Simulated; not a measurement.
# B on the O site in MgO: how the atoms around it move

B on the O site in MgO, a crystal with space group Fm3̄m: charge state −2, in a supercell of 54 atoms whose total spin moment was set to 1 μB. The atoms were relaxed with r²SCAN.

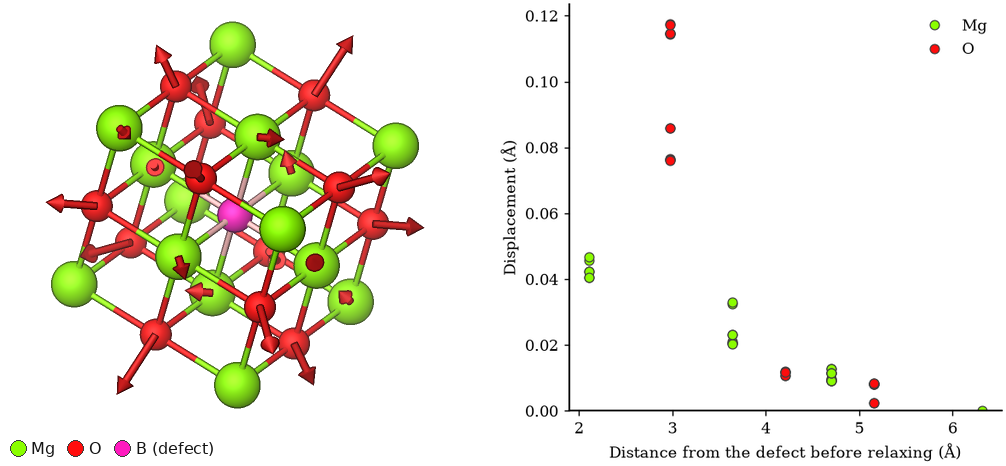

Left: the surroundings of the defect before relaxing, with arrows 13 times as long as the displacements. Right: how far each other atom moves.

The nearest neighbours of the B atom are six Mg. Their distance from it stays at 2.11 Å. Most of their motion is sideways. The largest displacement of another atom is 0.12 Å; beyond 4.5 Å, half the shortest distance between a defect and its periodic image, no atom moves by more than 0.02 Å.

Measured cost: 3.4 min on 4 threads of Arm Neoverse V2, shared host (relaxation of atoms, r2SCAN, spin-polarised, Mg27BO26, 54 atoms, charge -2, k-mesh 1×1×1, cutoff 500 eV).
